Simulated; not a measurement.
# λ, α²F and ρ(T) of SnPt3 (Pm-3m)

How good a conductor is SnPt3 (Pm-3m) when only phonons scatter, and how much computing does the answer need?

Method: DFT PBEsol, scalar-relativistic, plane waves, PAW.

**1. Starting point**

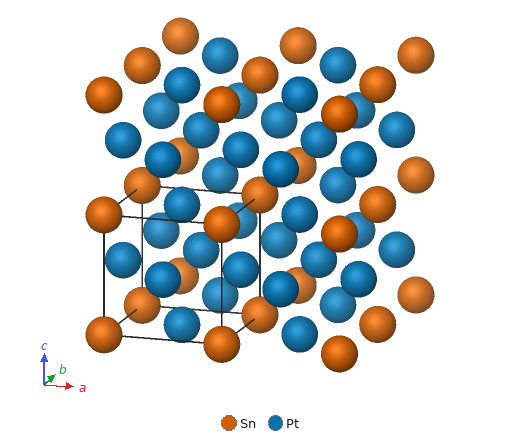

Start, viewed slightly off an axis; tin orange, platinum blue. 2×2×2 cells are drawn. Some periodic images of atoms are drawn too.

**2. Relaxation**

The structure is brought to rest under this functional.

input.yaml reads:

```yaml
crystal:
  lattice:
    - [4.0, 0.0, 0.0]
    - [0.0, 4.0, 0.0]
    - [0.0, 0.0, 4.0]
  atoms:
    - { symbol: Sn, position: [0.0, 0.0, 0.0] }
    - { symbol: Pt, position: [0.0, 0.5, 0.5] }
    - { symbol: Pt, position: [0.5, 0.0, 0.5] }
    - { symbol: Pt, position: [0.5, 0.5, 0.0] }
kpoints:
  mp_grid: { grid: [8, 8, 8] }
hamiltonian:
  xc: pbesol
scf:
  occupations: { method: gaussian, width: 0.1 }
output:
  forces: true
  stress: true
  eigenvalues: true
  write_density: true
  write_potential: true
  elf: true
  volumetric_format: npy
relax:
  adjacent_minimum: "off"
  f_tol: 0.005
  max_steps: 80
  cell: { stress_tol: 0.05 }
```

The run is started by

```
$ dft run input.yaml --threads 4 --pin off --max-ram 10240MiB --backend cpu --events-out ev --progress --plain --runs-dir out
```

Numbers of over 12 decimals in the logs are rounded to 6 here.

The log of the run:

```text
Engine: dft, aarch64-unknown-linux-gnu
Pseudopotentials: kind: paw
Pseudopotential: Sn, paw, valence charge 14, recommended cutoff 420 eV (normal), Sn.paw
Pseudopotential: Pt, paw, valence charge 18, recommended cutoff 420 eV (normal), Pt.paw
Functional definition: PBEsol
  exchange = pbesol_x
  correlation = pbesol_c
Crystal: 4 atoms, lattice volume = 64.000 Å³
Basis set: ecut = 420 eV, 1237 PW (Γ), exchange–correlation on 54×54×54 points (8 copies of the dense FFT grid, shifted against one another)
Bands: 41, of which v1, the nominal top of the filled ones, is band 34 counted from 1 (33 counted from 0)
Symmetry: 48 space group operations
Space group: Pm-3m (ITA 221), of the structure as read, at distance tolerance 4.0e-5 Å
k-points: 35 of 512
Non-local potential: Sn, projectors of the file, l = 0: 2, l = 1: 2, l = 2: 2, l = 3: 2
Non-local potential: Pt, projectors of the file, l = 0: 3, l = 1: 2, l = 2: 2, l = 3: 1
PAW form: soft (Blöchl's): semilocal exchange-correlation on the pseudo side does not see the compensation charge
PAW frozen core: Sn, regenerated for the run's functional, and the local potential with it (the file was generated under x = pbe(κ = 0.804, μ = 0.219515), c = pbe(β = 0.066725))
PAW frozen core: Pt, regenerated for the run's functional, and the local potential with it (the file was generated under x = pbe(κ = 0.804, μ = 0.219515), c = pbe(β = 0.066725))
PAW one-centre angular grid: Sn, 590 points (default); XC on 64 Gauss nodes
PAW one-centre angular grid: Pt, 590 points (default); XC on 64 Gauss nodes
Initial density: superposition of atomic densities (neutral atoms: chi_scale 0, normalization atom), corrected by the library's trained network
Initial wavefunctions: pseudopotential atomic-orbital guess
Functional: x = pbesol(κ = 0.804, μ = 0.123457), c = pbesol(β = 0.046)
SCF iter   1: F=—  HF=-43102.821291 eV  |F-HF|=—  |Δ(HF+E_count)|=         —  Δρ=4.98e-3  dr2=1.05e-2  ethr=1.77e-3  ⟨swp⟩=6.1  Hψ=5425  notcnv=0  defer=1
preconditioner: auto → Kerker (q_TF=auto, 2.756 Å⁻¹)  [metal: Δε(μ)=0.094 eV  Ē_g=12.821 eV  σ=0.100 eV  W_gap=0.48  n_scr=26 (ndim 8)  ℏωp=30.8 eV  f_vac=0.000  D(μ)=1.14/eV (n_scr^D=6)]
SCF iter   2: F=—  HF=-43102.819159 eV  |F-HF|=—  |Δ(HF+E_count)|=   2.13e-3  Δρ=2.59e-3  dr2=2.81e-3  ethr=1.54e-5  ⟨swp⟩=2.7  Hψ=2489  notcnv=0  defer=1
SCF iter   3: F=—  HF=-43102.818522 eV  |F-HF|=—  |Δ(HF+E_count)|=   6.37e-4  Δρ=4.96e-4  dr2=2.10e-4  ethr=4.14e-6  ⟨swp⟩=2.1  Hψ=1954  notcnv=0  defer=3
SCF iter   4: F=—  HF=-43102.818479 eV  |F-HF|=—  |Δ(HF+E_count)|=   4.28e-5  Δρ=1.29e-4  dr2=2.48e-5  ethr=3.09e-7  ⟨swp⟩=2.2  Hψ=1739  notcnv=0  defer=3
SCF iter   5: F=—  HF=-43102.818490 eV  |F-HF|=—  |Δ(HF+E_count)|=   1.07e-5  Δρ=3.92e-5  dr2=1.87e-6  ethr=3.65e-8  ⟨swp⟩=2.1  Hψ=1807  notcnv=0  defer=3
SCF iter   6: F=-43102.818489 eV  HF=-43102.818489 eV  |F-HF|=1.59e-8  |Δ(HF+E_count)|=   6.07e-7  Δρ=7.67e-6  dr2=3.81e-8  ethr=1.47e-10  ⟨swp⟩=10.8  Hψ=10318  notcnv=0
SCF 1 converged in 6 iterations: F = -43102.818489 eV  dr2 = 3.81e-8
  greatest PAW one-centre occupation: 1.000 electrons in one spin orbital (limit 2), on the Pt atom at site 1 (counted from 0), in its partial waves of l = 0
relax step   1: F+E_penalty+E_count = -43102.81848890 eV  Δ(F+E_penalty+E_count) = +0.000e0 eV  max|allowed force component| = 4.065e-29 eV/Å  Δτ_max = 0.0000 Å  P = +1.072 GPa  Ω = 64.000 Å³  (6 SCF iters, dr2 threshold 1.00e-7 eV, accepted)
Crystal: 4 atoms, lattice volume = 64.971 Å³
Basis set: ecut = 420 eV, 1309 PW (Γ), exchange–correlation on 54×54×54 points (8 copies of the dense FFT grid, shifted against one another)
Initial density: handed on by an earlier stage of this run
Initial wavefunctions: those handed on with the density
iter 1 solved again at ethr=1.84e-6 eV; its pass at ethr=3.10e-3 eV (dr2=1.25e-3 eV) is discarded
SCF iter   1: F=—  HF=-43102.814260 eV  |F-HF|=—  |Δ(HF+E_count)|=         —  Δρ=1.31e-3  dr2=1.39e-3  ethr=1.84e-6  ⟨swp⟩=1.3  Hψ=6268  notcnv=0
preconditioner: auto → Kerker (q_TF=auto, 2.749 Å⁻¹)  [metal: Δε(μ)=0.076 eV  Ē_g=12.711 eV  σ=0.100 eV  W_gap=0.39  n_scr=26 (ndim 8)  ℏωp=30.6 eV  f_vac=0.000  D(μ)=1.12/eV (n_scr^D=6)]
SCF iter   2: F=—  HF=-43102.814040 eV  |F-HF|=—  |Δ(HF+E_count)|=   2.20e-4  Δρ=7.38e-4  dr2=4.61e-4  ethr=1.84e-6  ⟨swp⟩=1.0  Hψ=1435  notcnv=0
SCF iter   3: F=—  HF=-43102.813932 eV  |F-HF|=—  |Δ(HF+E_count)|=   1.09e-4  Δρ=1.17e-4  dr2=1.53e-5  ethr=6.78e-7  ⟨swp⟩=2.0  Hψ=1832  notcnv=0
SCF iter   4: F=—  HF=-43102.813961 eV  |F-HF|=—  |Δ(HF+E_count)|=   2.91e-5  Δρ=3.28e-5  dr2=1.32e-6  ethr=2.26e-8  ⟨swp⟩=2.6  Hψ=2306  notcnv=0
iter 5 did not close the SCF: its close was put off for the readings that it lacked (scf_convergence_deferred on its scf_iter line)
SCF iter   5: F=-43102.813960 eV  HF=-43102.813960 eV  |F-HF|=1.62e-7  |Δ(HF+E_count)|=   4.13e-7  Δρ=1.22e-5  dr2=1.90e-7  ethr=1.94e-9  ⟨swp⟩=2.0  Hψ=1767  notcnv=0
SCF iter   6: F=-43102.813960 eV  HF=-43102.813960 eV  |F-HF|=3.51e-9  |Δ(HF+E_count)|=   6.75e-8  Δρ=3.47e-6  dr2=6.90e-9  ethr=2.80e-10  ⟨swp⟩=6.1  Hψ=8899  notcnv=0
SCF 2 converged in 6 iterations: F = -43102.813960 eV  dr2 = 6.90e-9
  greatest PAW one-centre occupation: 1.000 electrons in one spin orbital (limit 2), on the Pt atom at site 2 (counted from 0), in its partial waves of l = 0
relax step   2: F+E_penalty+E_count = -43102.81396028 eV  Δ(F+E_penalty+E_count) = +4.529e-3 eV  max|allowed force component| = 9.532e-30 eV/Å  Δτ_max = 0.0000 Å  P = -2.325 GPa  Ω = 64.971 Å³  energy of the carried Pulay correction = -5.654e-4 eV  (6 SCF iters, dr2 threshold 4.00e-7 eV, rejected (line search))
Crystal: 4 atoms, lattice volume = 64.303 Å³
iter 1 solved again at ethr=1.04e-6 eV; its pass at ethr=3.10e-3 eV (dr2=7.07e-4 eV) is discarded
SCF iter   1: F=—  HF=-43102.819424 eV  |F-HF|=—  |Δ(HF+E_count)|=         —  Δρ=8.99e-4  dr2=6.41e-4  ethr=1.04e-6  ⟨swp⟩=1.1  Hψ=6160  notcnv=0
preconditioner: auto → Kerker (q_TF=auto, 2.754 Å⁻¹)  [metal: Δε(μ)=0.086 eV  Ē_g=12.803 eV  σ=0.100 eV  W_gap=0.44  n_scr=26 (ndim 8)  ℏωp=30.7 eV  f_vac=0.000  D(μ)=1.16/eV (n_scr^D=6)]
SCF iter   2: F=—  HF=-43102.819324 eV  |F-HF|=—  |Δ(HF+E_count)|=   9.95e-5  Δρ=5.05e-4  dr2=2.11e-4  ethr=9.43e-7  ⟨swp⟩=1.0  Hψ=1435  notcnv=0
SCF iter   3: F=—  HF=-43102.819283 eV  |F-HF|=—  |Δ(HF+E_count)|=   4.10e-5  Δρ=7.91e-5  dr2=6.84e-6  ethr=3.10e-7  ⟨swp⟩=2.0  Hψ=1832  notcnv=0
SCF iter   4: F=—  HF=-43102.819295 eV  |F-HF|=—  |Δ(HF+E_count)|=   1.15e-5  Δρ=2.21e-5  dr2=5.88e-7  ethr=1.01e-8  ⟨swp⟩=2.6  Hψ=2330  notcnv=0
SCF iter   5: F=—  HF=-43102.819297 eV  |F-HF|=—  |Δ(HF+E_count)|=   1.96e-6  Δρ=7.86e-6  dr2=7.80e-8  ethr=8.64e-10  ⟨swp⟩=2.0  Hψ=1806  notcnv=0
SCF iter   6: F=—  HF=-43102.819297 eV  |F-HF|=—  |Δ(HF+E_count)|=   2.83e-8  Δρ=2.34e-6  dr2=2.98e-9  ethr=1.15e-10  ⟨swp⟩=2.0  Hψ=2113  notcnv=0
SCF iter   7: F=—  HF=-43102.819297 eV  |F-HF|=—  |Δ(HF+E_count)|=  4.73e-10  Δρ=4.97e-7  dr2=1.37e-10  ethr=4.38e-12  ⟨swp⟩=2.1  Hψ=2066  notcnv=0
SCF iter   8: F=-43102.819297 eV  HF=-43102.819297 eV  |F-HF|=0.00e0  |Δ(HF+E_count)|=  7.28e-12  Δρ=1.03e-7  dr2=7.11e-12  ethr=1.00e-12  ⟨swp⟩=5.9  Hψ=6005  notcnv=0
SCF 3 converged in 8 iterations: F = -43102.819297 eV  dr2 = 7.11e-12
  greatest PAW one-centre occupation: 1.000 electrons in one spin orbital (limit 2), on the Pt atom at site 3 (counted from 0), in its partial waves of l = 0
relax step   3: F+E_penalty+E_count = -43102.81929691 eV  Δ(F+E_penalty+E_count) = -8.080e-4 eV  max|allowed force component| = 4.076e-29 eV/Å  Δτ_max = 0.0000 Å  P = -0.024 GPa  Ω = 64.303 Å³  energy of the carried Pulay correction = -1.775e-4 eV  (8 SCF iters, accepted)
Initial wavefunctions: pseudopotential atomic-orbital guess (no wavefunctions were taken with the density)
iter 1 solved again at ethr=1.69e-8 eV; its pass at ethr=3.10e-3 eV (dr2=1.15e-5 eV) is discarded
SCF iter   1: F=—  HF=-43102.819456 eV  |F-HF|=—  |Δ(HF+E_count)|=         —  Δρ=1.25e-4  dr2=2.20e-7  ethr=1.69e-8  ⟨swp⟩=4.1  Hψ=9328  notcnv=0
preconditioner: auto → Kerker (q_TF=auto, 2.754 Å⁻¹)  [metal: Δε(μ)=0.084 eV  Ē_g=12.802 eV  σ=0.100 eV  W_gap=0.43  n_scr=26 (ndim 8)  ℏωp=30.7 eV  f_vac=0.000  D(μ)=1.14/eV (n_scr^D=6)]
SCF iter   2: F=—  HF=-43102.819474 eV  |F-HF|=—  |Δ(HF+E_count)|=   1.77e-5  Δρ=6.38e-5  dr2=5.65e-8  ethr=3.24e-10  ⟨swp⟩=1.7  Hψ=1605  notcnv=0
SCF iter   3: F=—  HF=-43102.819475 eV  |F-HF|=—  |Δ(HF+E_count)|=   1.16e-6  Δρ=8.84e-7  dr2=1.10e-10  ethr=8.31e-11  ⟨swp⟩=1.0  Hψ=1435  notcnv=0
iter 4 did not close the SCF: its close was put off for the readings that it lacked (scf_convergence_deferred on its scf_iter line)
SCF iter   4: F=-43102.819475 eV  HF=-43102.819475 eV  |F-HF|=7.28e-12  |Δ(HF+E_count)|=  1.53e-10  Δρ=1.66e-7  dr2=1.95e-11  ethr=1.00e-12  ⟨swp⟩=1.3  Hψ=1464  notcnv=0
iter 5 did not close the SCF: its close was put off for the readings that it lacked (scf_convergence_deferred on its scf_iter line)
SCF iter   5: F=-43102.819475 eV  HF=-43102.819475 eV  |F-HF|=1.46e-11  |Δ(HF+E_count)|=    0.00e0  Δρ=3.72e-8  dr2=6.35e-13  ethr=1.00e-12  ⟨swp⟩=1.0  Hψ=1435  notcnv=0
iter 6 did not close the SCF: its close was put off for the readings that it lacked (scf_convergence_deferred on its scf_iter line)
SCF iter   6: F=-43102.819475 eV  HF=-43102.819475 eV  |F-HF|=0.00e0  |Δ(HF+E_count)|=  1.46e-11  Δρ=1.09e-8  dr2=9.20e-14  ethr=1.00e-12  ⟨swp⟩=1.0  Hψ=1435  notcnv=0
iter 7 did not close the SCF: its close was put off for the readings that it lacked (scf_convergence_deferred on its scf_iter line)
SCF iter   7: F=-43102.819475 eV  HF=-43102.819475 eV  |F-HF|=7.28e-12  |Δ(HF+E_count)|=  7.28e-12  Δρ=2.66e-9  dr2=2.77e-15  ethr=1.00e-12  ⟨swp⟩=1.0  Hψ=1435  notcnv=0
SCF iter   8: F=-43102.819475 eV  HF=-43102.819475 eV  |F-HF|=7.28e-12  |Δ(HF+E_count)|=  1.46e-11  Δρ=9.02e-10  dr2=3.56e-16  ethr=1.00e-12  ⟨swp⟩=2.9  Hψ=4081  notcnv=0
SCF 4 converged in 8 iterations: F = -43102.819475 eV  dr2 = 3.56e-16
relax step   4: F+E_penalty+E_count = -43102.81947477 eV  Δ(F+E_penalty+E_count) = -1.779e-4 eV  max|allowed force component| = 7.705e-29 eV/Å  Δτ_max = 0.0000 Å  P = -0.026 GPa  Ω = 64.303 Å³  stress off target by 2.59e-2 GPa  SCF on the basis re-selected at this cell (its energy is not comparable with the rows above)  (8 SCF iters)
basis re-selected at this cell: Δ(F+E_penalty+E_count) = -1.779e-4 eV, ΔP = -0.002 GPa vs the last step (what re-selecting the basis moved, of the pressure what is left beyond the Pulay correction that the steps carried, after the strain that the cell walked since its last selection, with what the two solves' SCF thresholds leave and, on support functions, any second-order correction that the steps lacked; it is no m [...]
SCF converged after 8 iterations
Free energy (F): -43102.819475 eV
Harris-Foulkes:  -43102.819475 eV  (|F-HF|=7.28e-12)
Internal energy: -43102.813763 eV  (E = F + TS)
E sigma→0 (E₀):  -43102.816619 eV
Entropy (-TS):   -0.005712 eV (-1.428 meV/atom)
Fermi energy:    21.416103 eV
--- Per-component energies (eV) ---
  E_band       = -437.655101
  E_kinetic    = 2108.385955
  E_local      = -5192.168938  (includes V_loc(G=0)·N_el)
  E_nonlocal   = 580.954676
  E_hartree    = 2154.105776
  E_xc         = -1161.474020
  E_vxc        = -1006.238476  (∫ρ·V_xc dr)
  E_paw        = -32020.206896  (= ΣΔE_a)
  E_vpaw       = -1236.800462  (= ΣTr[D̂ρ^β])
  E_aug_tail   = 0.000592  (compensation charges beyond the density's cutoff)
  E_ewald      = -9573.556691
  E_core_change = 1.145783  (= ΣΔE_core)
  E_smearing   = -0.005712  (= −TS)
  E_closure    = -0.000000  (closes the sum)
  Σ components = -43102.819475   (vs F -43102.819475, Δ=0.00e0)
--- Forces (eV/Å), atoms counted from 1 ---
  atom   1  Sn    -0.00000000     0.00000000     0.00000000
  atom   2  Pt    -0.00000000    -0.00000000     0.00000000
  atom   3  Pt    -0.00000000     0.00000000    -0.00000000
  atom   4  Pt     0.00000000     0.00000000    -0.00000000
  max |Σ_I F_I| component: 1.79e-29 eV/Å
--- Stress (GPa, compression-positive) ---
       -0.025938       0.000000      -0.000000
        0.000000      -0.025938      -0.000000
       -0.000000      -0.000000      -0.025938
  P = ⅓ Tr σ = -0.0259 GPa (-0.259 kbar)
--- Band table (eV; the first three rows and the last of 35) ---
  k-point 0: bands = [... 30 lower, 20.1895, 20.1895, 21.0242, 21.5622, 21.5622, 21.5622, 24.3379, 27.6425, ... 3 higher]
  k-point 1: bands = [... 30 lower, 20.2103, 20.2103, 20.8548, 21.5627, 21.8686, 21.8686, 24.6558, 27.4181, ... 3 higher]
  k-point 2: bands = [... 30 lower, 19.8195, 20.0641, 20.4564, 21.5640, 22.9220, 22.9220, 24.1849, 27.5016, ... 3 higher]
  k-point 34: bands = [... 30 lower, 19.3397, 19.3397, 20.6252, 21.1097, 21.1097, 21.1097, 22.3357, 25.0377, ... 3 higher]
--- Relaxed structure (3 steps of the walk, 2 accepted, 1 SCFs on fresh bases) ---
  F+E_penalty+E_count = -43102.81947477 eV   max|allowed force component| = 7.705e-29 eV/Å   (the final SCF, on the basis selected at the relaxed cell)
  cell:  # Å, volume = 64.3031 Å³
    - [4.006305, 0, 0.0]
    - [0, 4.006305, 0.0]
    - [0, 0.0, 4.006305]
  atoms:
    - { symbol: Sn, position: [0, 0, 0.0] }
    - { symbol: Pt, position: [0, 0.500000, 0.500000] }
    - { symbol: Pt, position: [0.500000, 0, 0.500000] }
    - { symbol: Pt, position: [0.500000, 0.500000, 0] }
```

It took 5.3 s on 4 threads of Arm Neoverse V2, shared host; peak memory 0.43 GiB.

The steps of the relaxation:

```tsv
step	energy less that of the first step (eV)	largest force component (eV/Å)	pressure (GPa)	volume (Å³)
1	0.0000	0.0000	1.07	64.00
2	0.0045	0.0000	-2.33	64.97
3	-0.0008	0.0000	-0.02	64.30
4*	-0.0010	0.0000	-0.03	64.30
```

Relaxation steps marked * repeat the geometry before them on a plane-wave basis chosen anew for their cell, so energy and pressure can jump there. Relaxation step 2 was tried and not accepted.

The run keeps the 48 symmetry operations that it works with, so distortions that break them were not tested.

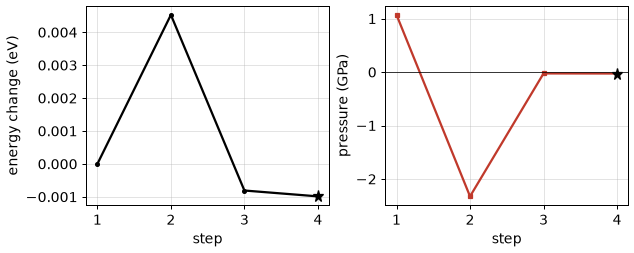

Energy and pressure along the relaxation. Stars mark steps on a basis chosen anew.

```tsv
conventional cell, symmetrised	before	after	change
a (Å)	4.000	4.006	+0.2 %
b (Å)	4.000	4.006	+0.2 %
c (Å)	4.000	4.006	+0.2 %
volume (Å³/atom)	16.00	16.08	+0.5 %
```

The relaxed structure:

```cif
data_structure
_symmetry_space_group_name_H-M 'P 1'
_symmetry_Int_Tables_number 1
_cell_length_a 4.0063
_cell_length_b 4.0063
_cell_length_c 4.0063
_cell_angle_alpha 90.000
_cell_angle_beta 90.000
_cell_angle_gamma 90.000
_cell_volume 64.30
loop_
_atom_site_label
_atom_site_type_symbol
_atom_site_fract_x
_atom_site_fract_y
_atom_site_fract_z
_atom_site_occupancy
Sn1 Sn 0.00000 0.00000 0.00000 1
Pt2 Pt 0.00000 0.50000 0.50000 1
Pt3 Pt 0.50000 0.00000 0.50000 1
Pt4 Pt 0.50000 0.50000 0.00000 1
```

Numbers from this step:

| Property | Result |
| --- | --- |
| pressure | -0.02594 GPa |
| volume per atom | 16.08 Å³ |
| metallic on mesh | yes |
| gap on the k-mesh | 0 eV |

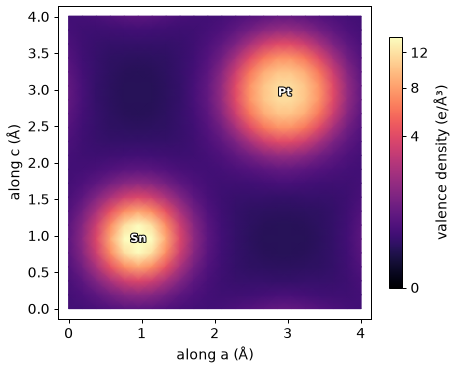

Valence density in the ac plane at fractional y = 0.000, with atoms of Sn and Pt within 0.2 Å of it. It is the smooth field of the valence electrons, not physical close to the nuclei. The map starts off the cell's origin, so that atoms lie inside it. The colour scale is stretched toward low values.

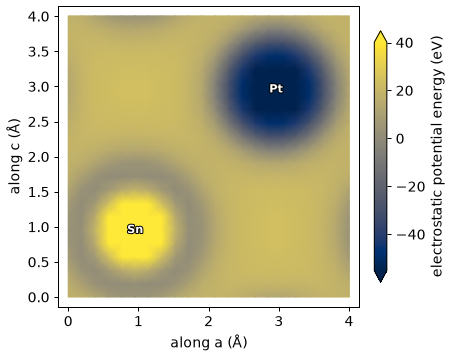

Electrostatic potential energy in the ac plane at fractional y = 0.000, with atoms of Sn and Pt within 0.2 Å of it. With pseudopotentials it is smooth inside the atoms' cores, unlike the true potential. The map starts off the cell's origin, so that atoms lie inside it.

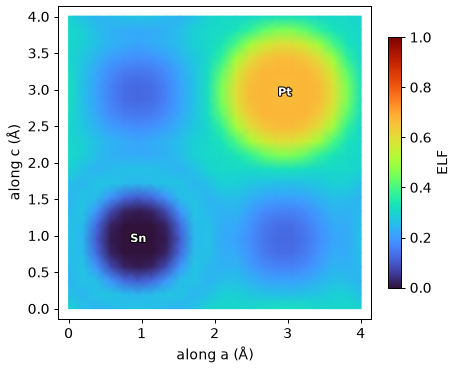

ELF in the ac plane at fractional y = 0.000, with atoms of Sn and Pt within 0.2 Å of it. It is the smooth field of the valence electrons, not physical close to the nuclei. The map starts off the cell's origin, so that atoms lie inside it.

The largest force is now zero by symmetry and the largest stress component 0.026 GPa, small enough for phonons.

(Continued in part 2 of 6.)

[Logs are printed without paths, hosts, clocks, repeated set-up lines and the standing remarks that a program may print on its own settings, such as how far it seeks lower states.]

[Hosts, paths, dates, database ids (printed as entryN), source tags and the programs' standing remarks are cut or masked in the printed files.]
